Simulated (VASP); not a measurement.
## LiF: NMR shieldings

Wanted: the shieldings and field gradients at the nuclei of LiF. The cell is of the wurtzite type, one of the forms listed for this formula. The start is a computed cell from the Materials Project.

Calculated with VASP 6.6.1; LDA; plane waves and PAW (F, Li_sv), in the first sound run; inputs show where later runs differ.

**1. The starting structure**

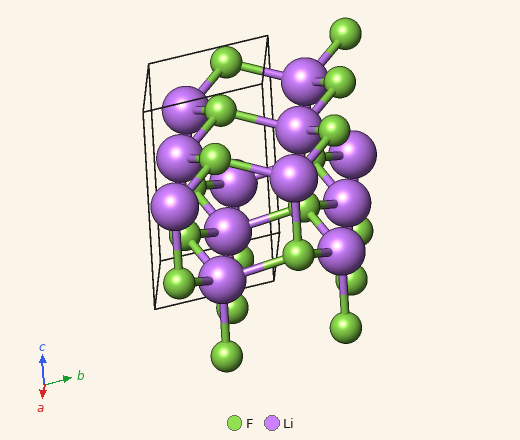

The cell as given, slightly off an axis (fluorine green, lithium purple). 3×2×1 cells are drawn. Some periodic images of atoms are drawn too.

**2. Ground state**

A ground-state run shows first whether the cell has a gap, which the response steps need; its size sets how fine their mesh has to be.

Contents of INCAR:

```
SYSTEM = LiF
PREC = Accurate
ENCUT = 650
EDIFF = 1E-07
NELM = 100
ISMEAR = 0
SIGMA = 0.01
LREAL = .FALSE.
ALGO = Normal
GGA = CA
NBANDS = 16
LORBIT = 11
LWAVE = .FALSE.
LCHARG = .FALSE.
KPAR = 4
```

Contents of POSCAR:

```
LiF
1.0
    3.0609398175      0.0000000000      0.0000000000
   -1.5304699087      2.6508516414      0.0000000000
    0.0000000000      0.0000000000      4.8073245700
F Li
2 2
Direct
    0.6666666667      0.3333333333      0.4938437400
    0.3333333333      0.6666666667      0.9938437400
    0.6666666667      0.3333333333      0.8811542600
    0.3333333333      0.6666666667      0.3811542600
```

Contents of KPOINTS:

```
Automatic mesh
0
Gamma
7 7 4
0 0 0
```

Potentials, in the order of the species: F and Li_sv (PBE family, release 64).

The run is started by

```bash
mpirun -np 4 vasp_std
```

The log of the run:

```text
[banner, memory and clock lines left out]
running    4 mpi-ranks, on    1 nodes
 distrk:  each k-point on    1 cores,    4 groups
 distr:  one band on    1 cores,    1 groups

 POSCAR found type information on POSCAR F Li
 POSCAR found :  2 types and       4 ions
|                                                                             |
|               ----> ADVICE to this user running VASP <----                  |
|                                                                             |
|     You enforced a specific xc type in the INCAR file but a different       |
|     [... a line on the potential file left out ...]
|     I HOPE YOU KNOW WHAT YOU ARE DOING!                                     |
|                                                                             |

 LDA part: xc-table for (Slater(with rela. corr.)+CA(PZ))
 , standard interpolation
 POSCAR, INCAR and KPOINTS ok, starting setup
 FFT: planning ... GRIDC
 FFT: planning ... GRID_SOFT
 FFT: planning ... GRID
 WAVECAR not read
 entering main loop
       N       E                     dE             d eps       ncg     rms          rms(c)
DAV:   1     0.136548766838E+03    0.13655E+03   -0.12434E+04   768   0.157E+03
DAV:   2    -0.120741203113E+02   -0.14862E+03   -0.14608E+03   928   0.355E+02
DAV:   3    -0.218184539546E+02   -0.97443E+01   -0.97073E+01  1408   0.711E+01
DAV:   4    -0.220828392933E+02   -0.26439E+00   -0.26436E+00   872   0.104E+01
DAV:   5    -0.220861688926E+02   -0.33296E-02   -0.33293E-02  1128   0.110E+00    0.642E+00
DAV:   6    -0.208874374556E+02    0.11987E+01   -0.35633E+00   768   0.151E+01    0.232E+00
DAV:   7    -0.208673260430E+02    0.20111E-01   -0.14597E-01  1048   0.288E+00    0.142E+00
DAV:   8    -0.208592704056E+02    0.80556E-02   -0.50914E-02  1056   0.237E+00    0.283E-01
DAV:   9    -0.208589442683E+02    0.32614E-03   -0.90783E-03  1136   0.809E-01    0.112E-01
DAV:  10    -0.208590926889E+02   -0.14842E-03   -0.50302E-04   984   0.211E-01    0.434E-02
DAV:  11    -0.208590774528E+02    0.15236E-04   -0.66777E-05  1080   0.857E-02    0.735E-03
DAV:  12    -0.208590774417E+02    0.11064E-07   -0.37802E-06  1088   0.135E-02    0.355E-03
DAV:  13    -0.208590772175E+02    0.22425E-06   -0.46400E-07  1072   0.651E-03    0.108E-03
DAV:  14    -0.208590771788E+02    0.38717E-07   -0.54196E-08   712   0.247E-03
   1 F= -.20859077E+02 E0= -.20859077E+02  d E =-.216964E-79
```

Elapsed: 7 s, on 4 MPI ranks of AMD EPYC 7R43, shared host; peak memory 0.46 GiB.

Lines that name or quote the potential files are left out of all logs, and their timing lines are given in words.

From OUTCAR (step 2):

```text
ion  position               nearest neighbor table
   1  0.667  0.333  0.494-   4 1.85   4 1.85   4 1.85   3 1.86
   2  0.333  0.667  0.994-   3 1.85   3 1.85   3 1.85   4 1.86
   3  0.667  0.333  0.881-   2 1.85   2 1.85   2 1.85   1 1.86
   4  0.333  0.667  0.381-   1 1.85   1 1.85   1 1.85   2 1.86

  LATTYP: Found a hexagonal cell.
 ALAT       =     3.0609398175
 C/A-ratio  =     1.5705387419

 Subroutine GETGRP returns: Found 12 space group operations
 (whereof  6 operations were pure point group operations)

The static configuration has the point symmetry C_3v.
 The point group associated with its full space group is C_6v.

 Found     24 irreducible k-points:

   k-points           NKPTS =     24   k-points in BZ     NKDIM =     24   number of bands    NBANDS=     16

   dimension x,y,z NGX =    28 NGY =   28 NGZ =   40
   dimension x,y,z NGXF=    56 NGYF=   56 NGZF=   80

   ENCUT  =  650.0 eV  47.77 Ry    6.91 a.u.   6.36  6.36  9.99*2*pi/ulx,y,z

   NELECT =      20.0000    total number of electrons

 k-points in reciprocal lattice and weights: Automatic mesh
   0.00000000  0.00000000  0.00000000       0.005
   0.14285714  0.00000000  0.00000000       0.031
   0.28571429  0.00000000  0.00000000       0.031
   0.42857143 -0.00000000  0.00000000       0.031
   0.14285714  0.14285714  0.00000000       0.031
   0.28571429  0.14285714  0.00000000       0.061
   0.42857143  0.14285714  0.00000000       0.031
   0.28571429  0.28571429  0.00000000       0.031
   0.00000000  0.00000000  0.25000000       0.010
[...]
0.42857143  0.14285714  0.50000000       0.031
   0.28571429  0.28571429  0.50000000       0.031

 average (electrostatic) potential at core
       1 -77.8341       2 -77.8341       3 -61.0049       4 -61.0049

 E-fermi :  -2.6728

 k-point     1 :       0.0000    0.0000    0.0000
  band No.  band energies     occupation
    ...
      6      -3.2921      2.00000
      7      -3.2921      2.00000
      8      -2.9570      2.00000
      9      -2.9570      2.00000
     10      -2.8044      2.00000
     11       4.7920      0.00000
     12       8.9988      0.00000
     13      12.3090      0.00000
     14      15.3900      0.00000
     15      15.3900      0.00000
    ...

 k-point     2 :       0.1429    0.0000    0.0000
  band No.  band energies     occupation
    ...
      6      -3.5217      2.00000
      7      -3.4133      2.00000
      8      -3.2374      2.00000
      9      -2.9951      2.00000
     10      -2.8656      2.00000
     11       5.2689      0.00000
     12       9.2536      0.00000
     13      12.0907      0.00000
     14      14.5959      0.00000
     15      15.4770      0.00000
    ...

 k-point     3 :       0.2857    0.0000    0.0000
  band No.  band energies     occupation
    ...
      6      -4.0530      2.00000
      7      -3.6783      2.00000
      8      -3.6561      2.00000
      9      -3.0997      2.00000
     10      -3.0480      2.00000
     11       6.4365      0.00000
     12       9.6980      0.00000
     13      11.5514      0.00000
     14      13.5239      0.00000
     15      15.1636      0.00000
    ...

  Total       -0.7119314     -0.7119314     -0.8274012     -0.0000000     -0.0000000     -0.0000000
  in kB      -29.2418655    -29.2418655    -33.9846706     -0.0000000     -0.0000000     -0.0000000
  external PRESSURE =     -30.8228005 kB  Pullay stress =       0.0000000 kB

  energy-cutoff  :      650.00
  volume of cell :       39.01
      direct lattice vectors                 reciprocal lattice vectors
     3.060939817  0.000000000  0.000000000     0.326697047  0.188618628  0.000000000
    -1.530469909  2.650851641  0.000000000     0.000000000  0.377237256  0.000000000
     0.000000000  0.000000000  4.807324570     0.000000000  0.000000000  0.208015911

 POSITION                                       TOTAL-FORCE (eV/Angst)
 -----------------------------------------------------------------------------------
      1.53047      0.88362      2.37407         0.000000      0.000000      0.008063
     -0.00000      1.76723      4.77773        -0.000000      0.000000      0.008063
      1.53047      0.88362      4.23599        -0.000000      0.000000     -0.008063
     -0.00000      1.76723      1.83233         0.000000      0.000000     -0.008063
 -----------------------------------------------------------------------------------
    total drift:                               -0.000000      0.000001      0.000117

  FREE ENERGIE OF THE ION-ELECTRON SYSTEM (eV)
  ---------------------------------------------------
  free  energy   TOTEN  =       -20.8590771788 eV

  energy  without entropy=      -20.8590771788  energy(sigma->0) =      -20.85907718

 total charge
# of ion       s       p       d       tot
------------------------------------------
    1        1.714   4.390   0.000   6.104
    2        1.714   4.390   0.000   6.104
    3        2.028   0.083   0.000   2.111
    4        2.028   0.083   0.000   2.111
--------------------------------------------------
tot          7.484   8.945   0.000  16.429

[... 3 further parts left out ...]
```

The gap is read on the k-mesh alone, so it is an upper bound where the band edges lie off the mesh. The PAW data sets were made with PBE, though LDA sets exist; this is a small mismatch.

A gap read on the k-mesh alone can miss the band edges.

This step gave:

- free energy (TOTEN): -20.86 eV
- Fermi energy: -2.673 eV
- pressure: -3.082 GPa
- gap on the k-mesh: 7.596 eV
- least direct gap on the k-mesh: 7.596 eV

The cell has a gap of 7.60 eV on this mesh and a pressure of -3.1 GPa, which holds the misfit of the given cell and coordinates with this functional, and any error of cutoff, mesh and data sets.

(Continued in part 2 of 3.)

[Lines on the potential files, build, host, timing and source positions are cut from VASP's logs without a mark.]

[Logs are printed without paths, hosts, clocks, repeated set-up lines and the standing remarks that a program may print on its own settings, such as how far it seeks lower states.]

[Hosts, paths, dates, database ids (printed as entryN), source tags and the programs' standing remarks are cut or masked in the printed files.]
